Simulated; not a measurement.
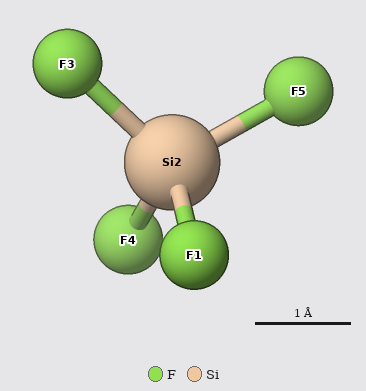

Figure 1. The structure as given in the input (ball-and-stick view, seen at a tilt; atoms are numbered from 1 in the order of the input).

## Run report: SiF₄, single-point calculation

- system: SiF₄
- method: RKS B2PLYP (frozen core)/def2-TZVPP

The geometry comes from this level: PBE0-D4/def2-TZVP.

Log:
```
Functional definition: B2PLYP
  name "B2PLYP"
  cite "Grimme, J. Chem. Phys. 124, 034108 (2006) doi:10.1063/1.2148954"
  cite "Becke, Phys. Rev. A 38, 3098 (1988) doi:10.1103/PhysRevA.38.3098"
  cite "Lee, Yang & Parr, Phys. Rev. B 37, 785 (1988) doi:10.1103/PhysRevB.37.785"
  parameter a = 0.53
  parameter c = 0.27
  exchange = (1 - a)*b88_x + a*exact_x
  correlation = (1 - c)*lyp_c + c*(mp2_os + mp2_ss)
1077 factors; integrals over basis functions are off by at most 9.6e-4 eV
mean field evaluation 1: about -18735.6324 eV, gradient 5.4e1 eV
mean field evaluation 2: about -18735.8747 eV, gradient 5.5e1 eV
mean field evaluation 4: about -18739.7384 eV, gradient 7.7e-1 eV
mean field evaluation 8: about -18739.7692 eV, gradient 3.8e-2 eV
mean field evaluation 16: about -18739.7693 eV, gradient 1.4e-5 eV
mean field -18739.76925239 eV, -688.6738177536 hartree, gradient 1.7e-6 eV, S^2 0.000000; 0 other end points of the search recorded, 0 dependent functions left out
9 core orbitals not correlated: weight in the atoms' cores, before any rotation towards them, 1.000 or more for the frozen orbitals, at most 0.000 for the correlated occupied ones
reference -18739.76935628 eV, -688.6738215715 hartree; 16, 16 occupied and 141, 141 virtual orbitals, 1077 factors
second order -35.33823190 eV of doubles, -0.00000000 eV of singles
Total energy: -18749.31067890 eV, -689.0244587103 hartree
```

This output came from the following input.

Input:
```yaml
crystal:
  periodic: [false, false, false]
  atoms:
    - {symbol: F, position_ang: [-0.355324, -1.016620, 1.397663]}
    - {symbol: Si, position_ang: [-1.669801, -0.709977, 0.612071]}
    - {symbol: F, position_ang: [-1.852284, 0.835883, 0.485310]}
    - {symbol: F, position_ang: [-2.887705, -1.316628, 1.378851]}
    - {symbol: F, position_ang: [-1.583813, -1.342871, -0.813108]}
basis:
  gaussian: {orbitals: def2-TZVPP}
hamiltonian: {xc: {name: B2PLYP}}
```

Launched with:
```bash
dft run in.yaml --threads 4 --pin off --events-out ev --progress --plain --max-ram 41984MiB --backend cpu
```

Key numbers:

- outcome: converged
- total energy: −18749.3107 eV
- mean-field energy: −18739.7694 eV
- SCF solution under orbital rotations: stable
- hardware: 4 CPU threads, shared host
- wall time: 2.2 s (CPU time 5.5 s)
- peak memory: 0.75 GiB

Hardware used: 4 threads of AMD EPYC 7R13. The machine was shared with other jobs. The program was a development build.
